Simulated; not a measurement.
# CH6Si (singlet): B3LYP, r2SCANh, wB97X-V over a scan of the distance C1–H5 along a hydrogen transfer, cc-pVDZ, part 3 of 3

Gaussian basis; cc-pVDZ, all electrons in the functionals.

**26. wB97X-V, 1.569 Å**

in.yaml reads:

```yaml
crystal:
  periodic: [false, false, false]
  atoms:
    - {symbol: C, position_ang: [-2.125350, 0.038195, -0.000001]}
    - {symbol: H, position_ang: [-2.488555, 1.065495, -0.000001]}
    - {symbol: H, position_ang: [-2.488556, -0.475456, 0.889668]}
    - {symbol: H, position_ang: [-2.488555, -0.475456, -0.889669]}
    - {symbol: H, position_ang: [-0.556350, 0.038195, 0.000000]}
    - {symbol: Si, position_ang: [1.075650, 0.038195, 0.000000]}
    - {symbol: H, position_ang: [1.687830, -0.836090, 1.090013]}
    - {symbol: H, position_ang: [1.687831, -0.836089, -1.090012]}
basis:
  gaussian: {orbitals: cc-pVDZ}
magnetization: {spin_polarized: true, initial_magnetization: 0}
hamiltonian: {xc: {name: wB97X-V}}
```

On the command line:

```
> dft run in.yaml --threads 1 --pin off --events-out ev --progress --plain --max-ram 2393MiB
```

Output, shortened:

```text
Functional definition: wB97X-V
  name "wB97X-V"
  cite "Mardirossian & Head-Gordon, Phys. Chem. Chem. Phys. 16, 9904 (2014) doi:10.1039/C3CP54374A"
  cite "Becke, J. Chem. Phys. 107, 8554 (1997) doi:10.1063/1.475007"
  cite "Vydrov & Van Voorhis, J. Chem. Phys. 133, 244103 (2010) doi:10.1063/1.3521275"
[...]
      + integral(e_c_pw_opposite_spin*poly(b97_u_opposite, cos0, cos1)) + vv10(b, c)
575 factors; integrals over basis functions are off by at most 1.3e-3 eV
222 factors; integrals over basis functions are off by at most 9.9e-6 eV
[...]
mean field -9006.68564032 eV, -330.9895923311 hartree, gradient 2.1e-5 eV, S^2 0.524023; 4 other end points of the search recorded, 0 dependent functions left out
reference -9006.68563899 eV, -330.9895922820 hartree; 13, 13 occupied and 49, 49 virtual orbitals, 575 factors
Total energy: -9006.68563899 eV, -330.9895922820 hartree
```

Wall time 24 s (1 thread of Arm Neoverse V2, shared host).

From the report: ⟨S²⟩ of the determinant 0.524 (pure singlet: 0.00). The determinant is far from a pure spin state, so its energy mixes those of several spin states (harmless only where they are near-degenerate, as at dissociation).

From 1.090 Å: +144.0 kJ/mol.

**27. wB97X-V, 1.665 Å**

in.yaml reads:

```yaml
crystal:
  periodic: [false, false, false]
  atoms:
    - {symbol: C, position_ang: [-2.127446, 0.038195, -0.000001]}
    - {symbol: H, position_ang: [-2.490652, 1.065495, -0.000001]}
    - {symbol: H, position_ang: [-2.490652, -0.475456, 0.889668]}
    - {symbol: H, position_ang: [-2.490652, -0.475456, -0.889669]}
    - {symbol: H, position_ang: [-0.462446, 0.038195, 0.000000]}
    - {symbol: Si, position_ang: [1.073554, 0.038195, 0.000000]}
    - {symbol: H, position_ang: [1.685734, -0.836090, 1.090013]}
    - {symbol: H, position_ang: [1.685734, -0.836089, -1.090012]}
basis:
  gaussian: {orbitals: cc-pVDZ}
magnetization: {spin_polarized: true, initial_magnetization: 0}
hamiltonian: {xc: {name: wB97X-V}}
```

Launched as before.

Output, shortened:

```text
Functional definition: wB97X-V
  name "wB97X-V"
  cite "Mardirossian & Head-Gordon, Phys. Chem. Chem. Phys. 16, 9904 (2014) doi:10.1039/C3CP54374A"
  cite "Becke, J. Chem. Phys. 107, 8554 (1997) doi:10.1063/1.475007"
  cite "Vydrov & Van Voorhis, J. Chem. Phys. 133, 244103 (2010) doi:10.1063/1.3521275"
[...]
      + integral(e_c_pw_opposite_spin*poly(b97_u_opposite, cos0, cos1)) + vv10(b, c)
577 factors; integrals over basis functions are off by at most 1.2e-3 eV
222 factors; integrals over basis functions are off by at most 1.0e-5 eV
[...]
mean field -9006.46522447 eV, -330.9814921979 hartree, gradient 1.9e-5 eV, S^2 0.717421; 3 other end points of the search recorded, 0 dependent functions left out
reference -9006.46522321 eV, -330.9814921517 hartree; 13, 13 occupied and 49, 49 virtual orbitals, 577 factors
Total energy: -9006.46522321 eV, -330.9814921517 hartree
```

Wall time 25 s (1 thread of Arm Neoverse V2, shared host).

From the report: ⟨S²⟩ of the determinant 0.717 (pure singlet: 0.00). The determinant is far from a pure spin state, so its energy mixes those of several spin states (harmless only where they are near-degenerate, as at dissociation).

From 1.090 Å: +165.2 kJ/mol.

**28. wB97X-V, 1.761 Å**

in.yaml reads:

```yaml
crystal:
  periodic: [false, false, false]
  atoms:
    - {symbol: C, position_ang: [-2.129543, 0.038195, -0.000001]}
    - {symbol: H, position_ang: [-2.492749, 1.065495, -0.000001]}
    - {symbol: H, position_ang: [-2.492749, -0.475456, 0.889668]}
    - {symbol: H, position_ang: [-2.492749, -0.475456, -0.889669]}
    - {symbol: H, position_ang: [-0.368543, 0.038195, 0.000000]}
    - {symbol: Si, position_ang: [1.071457, 0.038195, 0.000000]}
    - {symbol: H, position_ang: [1.683637, -0.836090, 1.090013]}
    - {symbol: H, position_ang: [1.683637, -0.836089, -1.090012]}
basis:
  gaussian: {orbitals: cc-pVDZ}
magnetization: {spin_polarized: true, initial_magnetization: 0}
hamiltonian: {xc: {name: wB97X-V}}
```

The command is unchanged.

Output, shortened:

```text
Functional definition: wB97X-V
  name "wB97X-V"
  cite "Mardirossian & Head-Gordon, Phys. Chem. Chem. Phys. 16, 9904 (2014) doi:10.1039/C3CP54374A"
  cite "Becke, J. Chem. Phys. 107, 8554 (1997) doi:10.1063/1.475007"
  cite "Vydrov & Van Voorhis, J. Chem. Phys. 133, 244103 (2010) doi:10.1063/1.3521275"
[...]
      + integral(e_c_pw_opposite_spin*poly(b97_u_opposite, cos0, cos1)) + vv10(b, c)
574 factors; integrals over basis functions are off by at most 1.3e-3 eV
222 factors; integrals over basis functions are off by at most 9.8e-6 eV
[...]
mean field -9006.25107503 eV, -330.9736223512 hartree, gradient 1.5e-5 eV, S^2 0.830524; 3 other end points of the search recorded, 0 dependent functions left out
reference -9006.25107383 eV, -330.9736223070 hartree; 13, 13 occupied and 49, 49 virtual orbitals, 574 factors
Total energy: -9006.25107383 eV, -330.9736223070 hartree
```

Run time: 22 s. Hardware: 1 thread of Arm Neoverse V2, shared host.

From the report: ⟨S²⟩ of the determinant 0.831 (pure singlet: 0.00). The determinant is far from a pure spin state, so its energy mixes those of several spin states (harmless only where they are near-degenerate, as at dissociation).

From 1.090 Å: +185.9 kJ/mol.

**29. Against the wave-function levels**

No level is safe as a reference over these points; UCCSD(T) serves as a yardstick only. It comes from earlier runs at the same points. Energies in kJ/mol, counted from 1.090 Å; blanks weren't run or aren't comparable.

```tsv
level	1.013 Å	1.090 Å	1.186 Å	1.281 Å	1.377 Å	1.473 Å	1.569 Å	1.665 Å	1.761 Å
UCCSD(T)	13.0	0.0	11.3	40.3	76.3	114.0	146.4	169.3	188.8
B3LYP	13.9	0.0	8.8	33.0	64.1	96.8	126.5	150.4	174.2
r2SCANh	14.4	0.0	8.0	31.1	60.4	88.8	111.9	129.9	149.4
wB97X-V	12.9	0.0	11.4	39.7	76.5	114.3	144.0	165.2	185.9
```

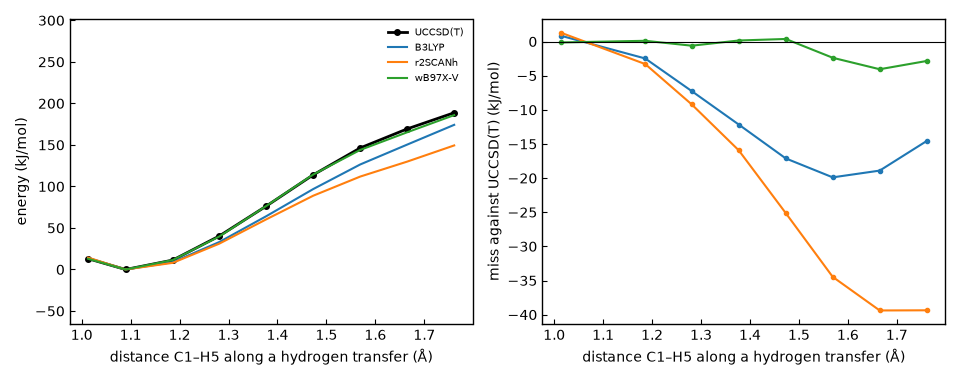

Left: the curves (the axis may cut off levels that run far away). Right: misses against UCCSD(T), in the same colours.

Largest miss and mean time a point (UCCSD(T) took 16 s a point; shared hosts):

```tsv
level	largest miss (kJ/mol)	where	time a point
B3LYP	-19.9	1.569 Å	4.2 s
r2SCANh	-39.4	1.665 Å	11 s
wB97X-V	-4.1	1.665 Å	17 s
```

**30. Results**

What follows sums up all 3 parts.

| quantity | value |
| --- | --- |
| span of the UCCSD(T) curve | 188.8 kJ/mol |
| largest miss, B3LYP | -19.9 kJ/mol (1.569 Å) |
| largest miss, r2SCANh | -39.4 kJ/mol (1.665 Å) |
| largest miss, wB97X-V | -4.1 kJ/mol (1.665 Å) |

Of the functionals, wB97X-V keep the smallest largest miss at the points compared (at most 4.1 kJ/mol) and r2SCANh strays most (39.4 kJ/mol, at 1.665 Å). B3LYP, r2SCANh, wB97X-V clearly break the spin symmetry at some points (⟨S²⟩ up to 0.83 above the pure value), so energy there is bought with a mixed spin. Functionals and the yardstick converge differently with the basis, so part of each miss in cc-pVDZ is the basis. The yardstick itself may be off where one determinant is a poor start.
